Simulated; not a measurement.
# The substitutional impurity Nb_Si in SiC (P6_3mc) at charge +1, part 2 of 2

Wanted: the geometry of Nb_Si at charge +1 in SiC (P6_3mc), and the states that it brings. We take a cell of 108 host atoms with 1 Si taken out and 1 Nb put in.

Plane-wave PAW DFT, r2SCAN; relaxation and single points of a defect supercell at fixed charge in a uniform background.

So far: Starting point; Relaxation, r2SCAN.

## Step 3: Levels and charges at this geometry

Level of this step: plane-wave PAW DFT, r2SCAN; single point of a charged defect supercell on the structure relaxed with r2SCAN; PAW set soft_1.

Defect states can disperse in a cell of this size, so the energy is taken again at a 2×2×2 shifted mesh, on the relaxed structure. This run also reports how far each state near the gap is spread.

The sampling is now a 2×2×2 shifted mesh.

qp1.point/input.yaml reads:

```yaml
crystal:
  checkpoint: "../qp1.relax.run"
  host: checkpoint
total_charge: 1
basis:
  ecutwfc: 500
  xc_grid: 2
hamiltonian:
  xc: r2scan
  pseudopotentials: { kind: paw, paw: { folder: soft_1 } }
kpoints:
  mp_grid: { grid: [2, 2, 2], shift: [0.5, 0.5, 0.5] }
scf:
  occupations: { method: fermi_dirac, width: 0.01 }
  max_iter: 100
output:
  forces: true
  eigenvalues: true
  charged_corrections:
    epsilon: [7.09, 7.09, 7.35]
    static_epsilon: [10.43, 10.43, 10.95]
    defect_position: [0.666667, 0.666667, 0.499722]
  eigenstates: { localisation: true }
  populations: true
  band_densities: [{ bands: [v1, v1] }, { bands: [c1, c1] }]
  write_density: true
  write_potential: true
  volumetric_format: npy
checkpoint:
  read: "../qp1.relax.run"
  write: "../qp1.point.run"
  compress: false
  write_wavefunctions: false
  write_every: 100000
```

Launch:

```bash
dft run input.yaml --threads 4 --pin off --max-ram 15073MiB --backend cpu --events-out ev --progress --plain --runs-dir out
```

Numbers of over 12 decimals in the logs are rounded to 6 here.

What it wrote:

```text
[...]
crystal.checkpoint: the structure is that of <dir>, a `relax` run, at its step 6: its result, under r2scan at a charge of 1 e; 108 atoms read, 0 with a starting moment; crystal.structure_sha256 for this input is
[...]
Crystal: 108 atoms, lattice volume = 1116.095 Å³
Basis set: ecut = 500 eV, 28399 PW (Γ), exchange–correlation on 144×144×240 points (8 copies of the dense FFT grid, shifted against one another)
Bands: 328, of which v1, the nominal top of the filled ones, is band 220 counted from 1 (219 counted from 0)
Symmetry: 1 space group operations
[...]
k-points: 4 of 8 (time reversal used)
[...]
SCF iter   7: F=-52064.607973 eV  HF=-52064.607973 eV  |F-HF|=1.64e-8  |Δ(HF+E_count)|=   4.67e-7  Δρ=2.20e-6  dr2=4.80e-8  dr2_τ=4.69e-9  ethr=2.27e-11  ⟨swp⟩=13.5  Hψ=9654  notcnv=0
SCF 1 converged in 7 iterations: F = -52064.607973 eV  dr2 = 4.80e-8
[...]
SCF converged after 7 iterations
Free energy (F): -52064.607973 eV
[...]
Internal energy: -52064.607973 eV  (E = F + TS)
E sigma→0 (E₀):  -52064.607973 eV
Fermi energy:    10.535185 eV
[...]
--- Forces (eV/Å), atoms counted from 1 ---
  atom   1  Si     0.04122821    -0.02087053     0.03563590
  atom   2  Si    -0.04831654     0.02903657     0.03671570
  [... 2 atoms left out ...]
  atom   5  Si    -0.06140934    -0.10593246    -0.00383139
  [... 23 atoms left out ...]
  atom  29  Si     0.10720614    -0.05503343    -0.02477678
  [... 23 atoms left out ...]
  atom  53  Si     0.06443705     0.10653569    -0.00254717
  [... 5 atoms left out ...]
  atom  59  C     -0.33521405    -0.10156323    -0.14433003
  [... 11 atoms left out ...]
  atom  71  C     -0.07207516     0.04610726    -0.04673416
  [... 5 atoms left out ...]
  atom  77  Si     0.03202160    -0.04520824     0.05501286
  [... 11 atoms left out ...]
  atom  89  Si     0.09324900    -0.06370107    -0.02524324
  [... 11 atoms left out ...]
  atom 101  Nb     0.32006794    -0.16414640     0.20328504
  [... 2 atoms left out ...]
  atom 104  C      0.05527371    -0.05233183    -0.02467593
  [... 2 atoms left out ...]
  atom 107  C     -0.09072375     0.33455384    -0.13533337
  [... 1 atom left out ...]
  max |Σ_I F_I| component: 6.14e-2 eV/Å
[...]
F Makov-Payne    = n/a  (the rows are of the electrons' constant alone; dft place-levels tells what screens the charge)
[...]
--- Band table (eV) ---
[...]
[... further k-points left out ...]
--- Löwdin populations: 108 sites ---
  site symbol       q [e]
     0     Si      2.9250
     1     Si      2.9288
  [... 2 atoms left out ...]
     4     Si      2.9467
  [... 23 atoms left out ...]
    28     Si      2.9408
  [... 23 atoms left out ...]
    52     Si      2.9468
  [... 5 atoms left out ...]
    58      C      4.9021
  [... 11 atoms left out ...]
    70      C      4.9004
  [... 5 atoms left out ...]
    76     Si      2.9439
  [... 11 atoms left out ...]
    88     Si      2.9409
  [... 11 atoms left out ...]
   100     Nb     11.8851
  [... 2 atoms left out ...]
   103      C      4.8910
  [... 2 atoms left out ...]
   106      C      4.9024
  [... 1 atom left out ...]
  spilling = 0.009889 (of n_electrons = 440.000000)
--- Band densities, each state counted as filled ---
  window                                       electrons  max residual (eV)  cut levels
  bands: [v1, v1]                               2.000000             3.1e-9           0
  bands: [c1, c1]                               2.000000             3.6e-4           0
```

Run time: 3.7 min. Hardware: 4 threads of Arm Neoverse V1, shared host; peak memory 8.1 GiB; 15 min of CPU time.

Under r2SCAN at a 2×2×2 shifted mesh the largest force component on this structure is 0.34 eV/Å, so it isn't at rest in these settings.

From eigenstates.tsv, first k-point; energies on the run's zero. The participation number counts the atoms that a state is spread over, of 108; bands count from 0.

```
spin  band  energy (eV)  occupation  participation  largest share on  share
both   214        8.870        2.00           69.0               C79   0.03
both   215        8.940        2.00           68.7               C58   0.03
both   216        9.061        2.00           74.2              C108   0.03
both   217        9.102        2.00           73.1               C94   0.03
both   218        9.184        2.00           65.1               C91   0.03
both   219        9.303        2.00           73.9               C12   0.02
both   220       11.682        0.00            3.8             Nb101   0.50
both   221       11.874        0.00            3.7             Nb101   0.51
both   222       12.096        0.00           33.2             Nb101   0.13
both   223       12.237        0.00           36.1             Nb101   0.13
both   224       12.597        0.00           29.2             Nb101   0.15
```

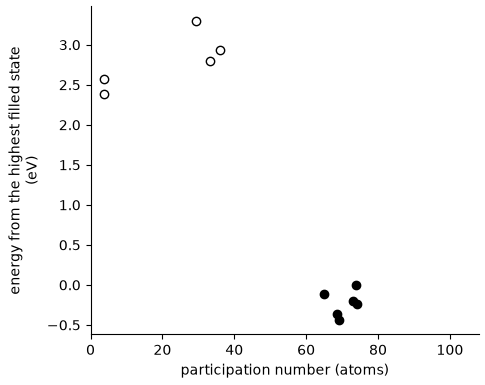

States next to the filling edge at the first k-point: energy against spread. Filled marks are occupied, open marks empty.

Under r2SCAN at the first k-point of a 2×2×2 shifted mesh, the highest filled state is spread over 74 of 108 atoms, and the lowest empty one, 2.38 eV above it, is spread over 4 of 108 atoms.

Valence electrons by atom (Löwdin), nearest atoms first, with the excess over far atoms of the same element, which can also hold differences between inequivalent host sites (the log counts sites from 0):

```
 atom  distance from the centre (Å)  electrons  excess
Nb101                          0.04     11.885       -
 C107                          2.00      4.902  -0.071
  C59                          2.00      4.902  -0.072
 C104                          2.03      4.891  -0.083
  C71                          2.03      4.900  -0.073
 Si29                          3.11      2.941   0.007
 Si89                          3.11      2.941   0.008
  Si5                          3.11      2.947   0.013
```

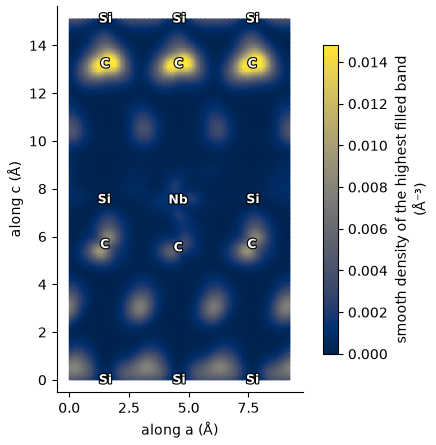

Smooth density of the highest filled band in the ac plane at fractional y = 0.667, through the centre, with atoms of Si and C and Nb within 0.45 Å of it.

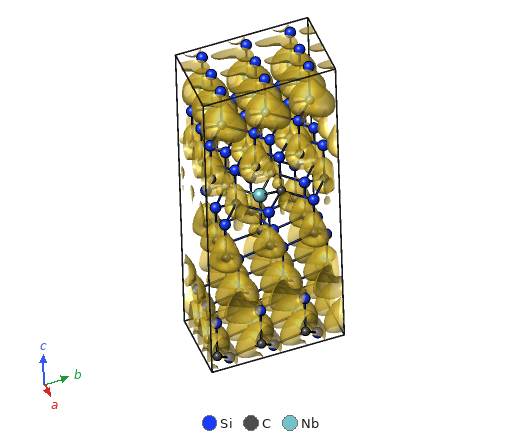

Surface of smooth density of the highest filled band = 0.0029 Å⁻³, which holds about 70 % of the integral of its size.

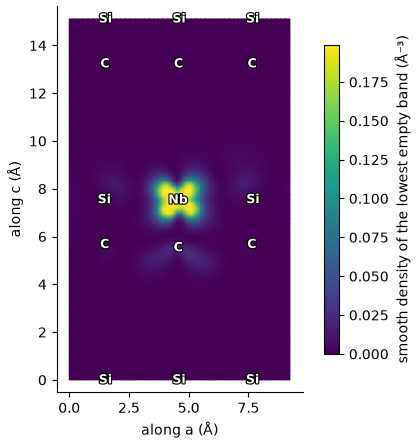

Smooth density of the lowest empty band in the ac plane at fractional y = 0.667, through the centre, with atoms of Si and C and Nb within 0.45 Å of it.

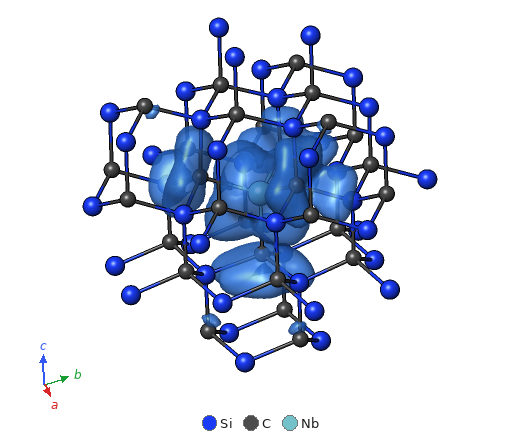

Surface of smooth density of the lowest empty band = 0.0075 Å⁻³, which holds about 70 % of the integral of its size. Atoms within 5.5 Å of the centre are drawn.

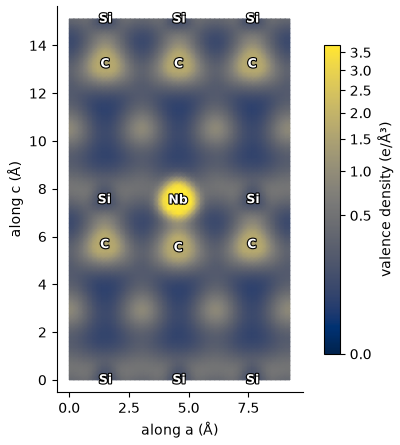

Valence density in the ac plane at fractional y = 0.667, through the centre, with atoms of Si and C and Nb within 0.45 Å of it. It is the smooth field of the valence electrons, not physical close to the nuclei. The colour scale is stretched toward low values.

## Step 4: Summary of results

| Item | Value |
| --- | --- |
| charge | +1 |
| total moment | none, the run has no spin polarisation |
| energy gained in the first finished relaxation of this state as set up | 4.61 eV, from the randomly displaced start |
| largest displacement from the ideal sites | 0.14 Å |
| neighbours of Nb101 | C 2.00, C 2.01, C 2.02, C 2.02, Si 3.10, Si 3.10, Si 3.11, Si 3.11, Si 3.11, Si 3.13, Si 3.13, Si 3.13, Si 3.13, Si 3.14 Å |
| correction by place-levels, image charge and alignment (r2SCAN) | 0.34 eV |
| move of Nb101 off its site | 0.04 Å |
| highest filled state at the first k-point | spread over 74 of 108 atoms |
| lowest empty state at the first k-point | 2.38 eV above it, spread over 4 of 108 atoms |

At charge +1 the cell relaxes by 4.61 eV from its start (a figure that depends in part on that start) in its first finished relaxation; after the last one (r2SCAN) atoms stand up to 0.14 Å from the ideal sites; at the first k-point the highest filled state is spread over 74 of 108 atoms and the lowest empty one lies 2.38 eV above it. place-levels (r2SCAN) holds charge +1 at 0 μB (lowest) and 2 μB (2.12 eV over the lowest), and puts (+1/0) at 1.84 eV above the valence top, with a gap of 2.37 eV. The energy fell by 4.610 eV from the randomly displaced start; against the sites as typed, C71 ends farthest off, by 0.14 Å, once the mean shift is taken out. Against a neutral run at the same places, place-levels reads the difference in charge as narrow (1.30 Å where it is widest against the cell, wide from 1.39 Å); the carrier so read can be that of either run. Limits: r2SCAN makes the gap too small and tends to spread out bound carriers; force components of up to 0.34 eV/Å remain in a run at the final settings.

[Logs are printed without paths, hosts, clocks, repeated set-up lines and the standing remarks that a program may print on its own settings, such as how far it seeks lower states.]

[Hosts, paths, dates, database ids (printed as entryN), source tags and the programs' standing remarks are cut or masked in the printed files.]

[A defect's name tells the site on which it was built; relaxed atoms can leave that site.]

[For some hosts the program warned that the k-mesh of the response run may be too coarse for force constants and the static dielectric constant; such warnings are not shown here.]
